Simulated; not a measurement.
# How much light CaF₂ reflects

Fluorite (CaF₂), space group Fm3̄m (No. 225), a = 5.462 Å. The response was computed with PBE, for independent particles, on a mesh of 4 × 4 × 4 k-points, with Gaussian lines of 0.25 eV full width. The curve follows from the dielectric function.

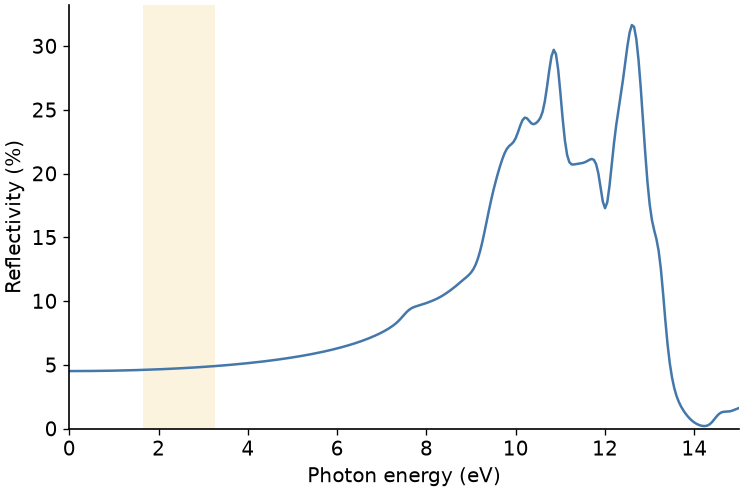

At normal incidence a surface in air reflects 4.7 % of light of 2.0 eV. In the range shown reflectivity peaks at 12.6 eV with 32 %. Visible light is shaded. All of it lies below the calculated gap, so a perfect crystal would be colourless at this level.

Weak waves in the curves can still stem from the k-mesh. Excitons, which would raise the index near the gap, are left out. Local fields are left out too. The smallest gap of all, 7.33 eV on the mesh, is indirect; the weak absorption that sets in there needs phonons and is missing here. PBE as a rule gives too small a gap, and with it too large a refractive index.

Run time: 1.4 s on 4 threads of Intel Xeon Platinum 8488C (Sapphire Rapids), shared host (SCF and optical response, PBE, CaF2, 3 atoms, k-mesh 7×7×7, cutoff 420 eV, dense mesh 4×4×4).
